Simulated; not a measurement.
# MnF₂: magnetic order against temperature

MnF₂, tetragonal, space group P4₂/mnm (No. 136), a = 4.874 Å and c = 3.311 Å. Classical Heisenberg spins (576 of them), simulated by Monte Carlo with exchange couplings computed with PBEsol with a Hubbard term (U − J = 4.0 eV on Mn, a chosen value on which the result depends).

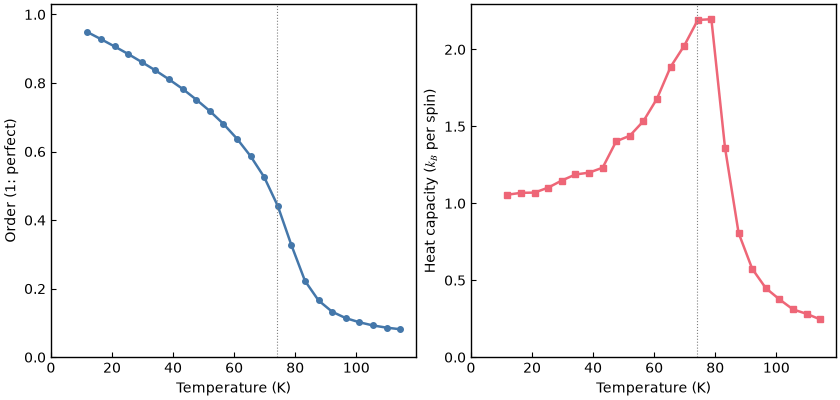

The heat capacity peaks near 74 K, where the antiferromagnetic order breaks down; the grid of temperatures makes this uncertain by some 4 K. Mean-field theory with the same couplings puts the transition at 100 K, about 40 % higher, because it leaves out the fluctuations of neighbouring spins. The measured transition lies at 67 K. Above the peak a little order remains because the simulated piece of crystal is finite, and the scatter of the points is statistical. Towards low temperature the heat capacity tends to one k_B per spin, not to zero: the spins are classical vectors.

Cost of the run (SCF, exchange couplings and bands, from a saved state, PBEsol+U, spin-polarised, MnF2, 6 atoms, k-mesh 6×6×10, cutoff 420 eV): 3.5 min of wall time on 4 threads of Arm Neoverse V2, shared host. The earlier runs whose files it reads are not counted.
